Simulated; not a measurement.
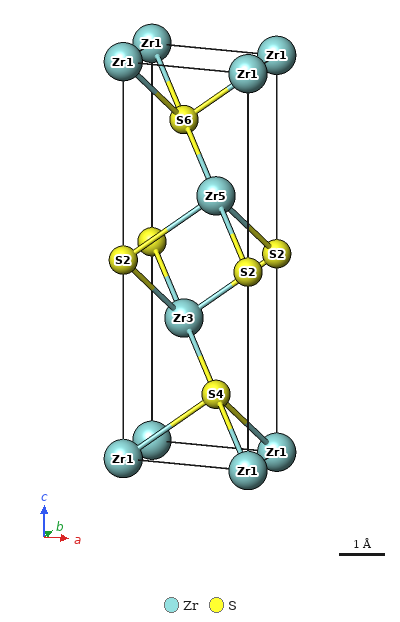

Figure 1. The structure (ball-and-stick view of the cell of the calculation, seen slightly off an axis; atoms are numbered from 1 in the order of the input). Near neighbours in the crystal (not all of them lie inside the picture): Zr has 6 S at 2.58 Å; S has 6 Zr at 2.58 Å.

## Single-point calculation of ZrS

ZrS (Fm-3m, 6 atoms in the cell), computed with DFT PBEsol, scalar-relativistic, plane waves, PAW, no spin polarisation.

The structure derives from an entry of the Crystallography Open Database. It belongs to a series of runs on one base structure; here: the reference on a denser mesh. Figures and captions count atoms from 1; the log counts them from 0 in places.

**What the program printed**
```
Engine: dft, x86_64-unknown-linux-gnu
Pseudopotentials: kind: paw
Pseudopotential: Zr, paw, valence charge 12, recommended cutoff 420 eV (normal), Zr.paw
Pseudopotential: S, paw, valence charge 6, recommended cutoff 420 eV (normal), S.paw
Functional definition: PBEsol
  exchange = pbesol_x
  correlation = pbesol_c
Crystal: 6 atoms, lattice volume = 103.410 Å³
Basis set: ecut = 420 eV, 1961 PW (Γ), exchange–correlation on 50×50×120 points (8 copies of the dense FFT grid, shifted against one another)
Bands: 33, of which v1, the nominal top of the filled ones, is band 27 counted from 1 (26 counted from 0)
Symmetry: 36 space group operations
Space group: Fm-3m (ITA 225), of the structure as read, at distance tolerance 4.7e-5 Å
k-points: 351 of 3528
Non-local potential: Zr, projectors of the file, l = 0: 3, l = 1: 2, l = 2: 2, l = 3: 2
Non-local potential: S, projectors of the file, l = 0: 2, l = 1: 2, l = 2: 2
PAW form: soft (Blöchl's): semilocal exchange-correlation on the pseudo side does not see the compensation charge
PAW frozen core: Zr, regenerated for the run's functional, and the local potential with it (the file was generated under x = pbe(κ = 0.804, μ = 0.2195149727645171), c = pbe(β = 0.06672455060314922))
PAW frozen core: S, regenerated for the run's functional, and the local potential with it (the file was generated under x = pbe(κ = 0.804, μ = 0.2195149727645171), c = pbe(β = 0.06672455060314922))
PAW one-centre angular grid: Zr, 590 points (default); XC on 64 Gauss nodes
PAW one-centre angular grid: S, 110 points (default); XC on 64 Gauss nodes
Initial density: superposition of atomic densities (neutral atoms: chi_scale 0, normalization atom), corrected by the library's trained network
Initial wavefunctions: pseudopotential atomic-orbital guess
Functional: x = pbesol(κ = 0.804, μ = 0.12345679012345678), c = pbesol(β = 0.046)
SCF iter   1: F=—  HF=-15049.833851 eV  |F-HF|=—  |Δ(HF+E_count)|=         —  Δρ=4.47e-3  dr2=2.37e-2  ethr=1.77e-3  ⟨swp⟩=5.2  Hψ=47085  notcnv=0
preconditioner: auto → Kerker (q_TF=auto, 2.448 Å⁻¹)  [metal: Δε(μ)=0.002 eV  Ē_g=7.994 eV  σ=0.100 eV  W_gap=0.01  n_scr=36 (ndim 8)  ℏωp=20.0 eV  f_vac=0.000  D(μ)=3.90/eV (n_scr^D=36)]
SCF iter   2: F=—  HF=-15049.826012 eV  |F-HF|=—  |Δ(HF+E_count)|=   7.84e-3  Δρ=2.46e-3  dr2=7.10e-3  ethr=4.39e-5  ⟨swp⟩=1.9  Hψ=22771  notcnv=0
SCF iter   3: F=—  HF=-15049.824061 eV  |F-HF|=—  |Δ(HF+E_count)|=   1.95e-3  Δρ=3.78e-4  dr2=1.62e-4  ethr=1.31e-5  ⟨swp⟩=2.0  Hψ=16579  notcnv=0
SCF iter   4: F=—  HF=-15049.824047 eV  |F-HF|=—  |Δ(HF+E_count)|=   1.39e-5  Δρ=9.45e-5  dr2=6.08e-6  ethr=3.00e-7  ⟨swp⟩=2.2  Hψ=17692  notcnv=0
SCF iter   5: F=—  HF=-15049.824165 eV  |F-HF|=—  |Δ(HF+E_count)|=   1.18e-4  Δρ=1.81e-5  dr2=3.26e-7  ethr=1.13e-8  ⟨swp⟩=2.2  Hψ=20843  notcnv=0
SCF iter   6: F=-15049.824165 eV  HF=-15049.824165 eV  |F-HF|=8.22e-10  |Δ(HF+E_count)|=   3.23e-8  Δρ=4.31e-6  dr2=1.10e-8  ethr=1.85e-10  ⟨swp⟩=6.6  Hψ=42381  notcnv=0
the search or the solves at the SCF's close seem to have found levels that the self-consistency loop had missed (the run counts 1). By its estimate they hold under 1e-12 electrons; where the run keeps them, the occupations were computed again with them
SCF 1 converged in 6 iterations: F = -15049.824165 eV  dr2 = 1.10e-8
  greatest PAW one-centre occupation: 0.996 electrons in one spin orbital (limit 2), on the Zr atom at site 4 (counted from 0), in its partial waves of l = 0
```

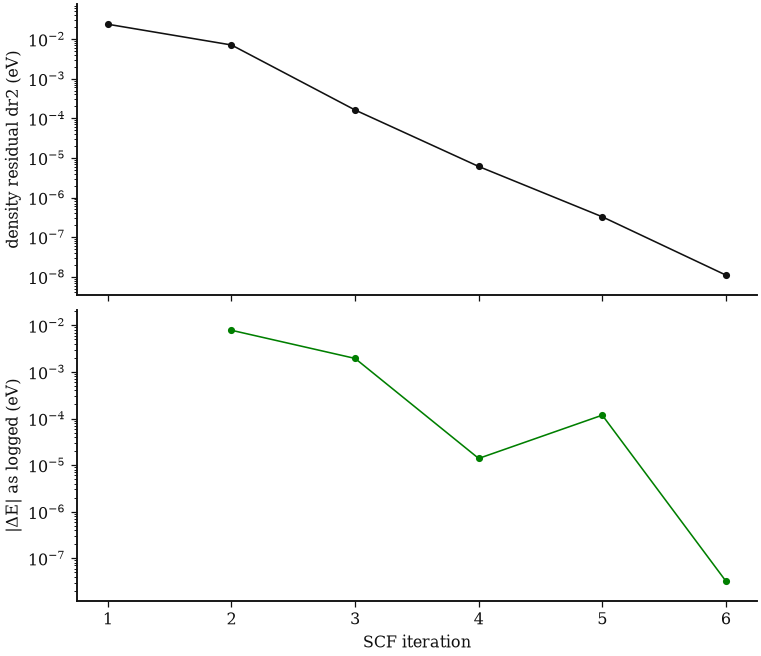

Figure 2. Convergence of the self-consistent field: density residual dr2 and size of the energy change against the SCF iteration. The residual falls at every step.

```
SCF converged after 6 iterations
Free energy (F): -15049.824165 eV
Harris-Foulkes:  -15049.824165 eV  (|F-HF|=8.22e-10)
Internal energy: -15049.804554 eV  (E = F + TS)
E sigma→0 (E₀):  -15049.814360 eV
Entropy (-TS):   -0.019611 eV (-3.269 meV/atom)
Fermi energy:    15.269999 eV
--- Per-component energies (eV) ---
  E_band       = -180.504682
  E_kinetic    = 1339.444888
  E_local      = -2016.278897  (includes V_loc(G=0)·N_el)
  E_nonlocal   = 328.517702
  E_hartree    = 636.658288
  E_xc         = -779.007998
  E_vxc        = -845.720090  (∫ρ·V_xc dr)
  E_paw        = -10453.296707  (= ΣΔE_a)
  E_vpaw       = -259.782078  (= ΣTr[D̂ρ^β])
  E_aug_tail   = 0.000081  (compensation charges beyond the density's cutoff)
  E_ewald      = -4106.524921
  E_core_change = 0.683009  (= ΣΔE_core)
  E_smearing   = -0.019611  (= −TS)
  E_closure    = -0.000000  (closes the sum)
  Σ components = -15049.824165   (vs F -15049.824165, Δ=0.00e0)
--- Forces (eV/Å), atoms counted from 1 ---
  atom   1  Zr     0.00000000     0.00000000     0.00000000
  atom   2  S      0.00000000     0.00000000     0.00000000
  atom   3  Zr     0.00000000     0.00000000     0.00000000
  atom   4  S      0.00000000    -0.00000000     0.00000000
  atom   5  Zr    -0.00000000    -0.00000000     0.00000000
  atom   6  S      0.00000000     0.00000000     0.00000000
  max |Σ_I F_I| component: 2.44e-27 eV/Å
--- Stress (GPa, compression-positive) ---
       -0.062643      -0.000000       0.000000
       -0.000000      -0.062643       0.000000
       -0.000000       0.000000      -0.002590
  P = ⅓ Tr σ = -0.0426 GPa (-0.426 kbar)
--- Band table (eV; the first three rows and the last of 351) ---
  k-point 0: bands = ["-34.5060", "-34.4808", "-34.4808", "-12.8257", "-12.8257", "-12.5291", "-12.5291", "-12.5291", "-12.5291", "-12.5016", "-12.5016", "-12.5009", "-0.7614", "0.4704", "0.4704", "7.9579", "7.9579", "9.5369", "9.5369", "9.5369", "9.5369", "11.7669", "11.7673", "11.7673", "13.8026", "13.8026", "13.8029", "14.5240", "14.5240", "15.3335", "15.3335", "15.7425", "15.7425"]
  k-point 1: bands = ["-34.5054", "-34.4849", "-34.4773", "-12.8683", "-12.7754", "-12.5329", "-12.5329", "-12.5247", "-12.5247", "-12.5086", "-12.5023", "-12.5023", "-0.7365", "0.2473", "0.6742", "7.5651", "8.4251", "9.3599", "9.3599", "9.7614", "9.7614", "11.6070", "11.6559", "11.6559", "13.8505", "13.8505", "13.8740", "14.6600", "14.6600", "15.0210", "15.3492", "15.3492", "15.7075"]
  k-point 2: bands = ["-34.5038", "-34.4892", "-34.4746", "-12.9008", "-12.7206", "-12.5357", "-12.5357", "-12.5311", "-12.5200", "-12.5200", "-12.5041", "-12.5041", "-0.6628", "0.0215", "0.8401", "7.2651", "8.9495", "9.2323", "9.2323", "10.0302", "10.0302", "11.2035", "11.3807", "11.3807", "13.9710", "13.9710", "14.0298", "14.7638", "14.9814", "14.9814", "15.0310", "15.0310", "16.1452"]
  k-point 350: bands = ["-34.4644", "-34.4644", "-34.4644", "-12.8076", "-12.8076", "-12.8076", "-12.6858", "-12.6858", "-12.6858", "-12.5999", "-12.5999", "-12.5999", "0.6080", "0.6080", "0.6080", "8.2403", "8.2403", "8.2403", "9.2354", "9.2354", "9.2354", "9.4579", "9.4579", "9.4579", "15.3898", "15.3898", "15.3898", "15.5105", "15.5105", "15.5105", "17.5294", "17.5294", "17.5294"]
```

This output came from the following input.

**Input**
```yaml
crystal:
  lattice:
    - [3.6530201926, 0.0, 0.0]
    - [-1.8265100963, 3.1636082873, 0.0]
    - [0.0, 0.0, 8.9480354919]
  atoms:
    - { symbol: Zr, position: [0.0, 0.0, 0.0] }
    - { symbol: S, position: [0.0, 1.0, 0.5] }
    - { symbol: Zr, position: [0.3333333333, 0.6666666667, 0.3333333333] }
    - { symbol: S, position: [0.6666666667, 0.3333333333, 0.1666666667] }
    - { symbol: Zr, position: [0.6666666667, 0.3333333333, 0.6666666667] }
    - { symbol: S, position: [0.3333333333, 0.6666666667, 0.8333333333] }
basis:
  ecutwfc: 420
kpoints:
  mp_grid: { grid: [21, 21, 8] }
hamiltonian:
  xc: pbesol
scf:
  occupations: { method: gaussian, width: 0.1 }
output:
  forces: true
  stress: true
  eigenvalues: true
```

Launch command:
```bash
dft run input.yaml --threads 2 --pin off --max-ram 5120MiB --backend cpu --events-out ev --progress --plain --runs-dir out
```

**Key numbers**

```csv
quantity,value
outcome,converged
space group (tolerance 0.01 Å),Fm-3m (225)
electrons treated,54
free energy,−15049.8242 eV
Fermi energy,15.270 eV
gap on the k-point mesh,none (metallic)
pressure,−0.04 GPa
largest force (length of the vector),under 0.001 eV/Å
hardware,"2 threads of Intel Xeon (Sapphire Rapids), 64 GiB of memory available, shared host"
wall time,27 s (CPU time 51 s)
peak memory,1.1 GiB
```
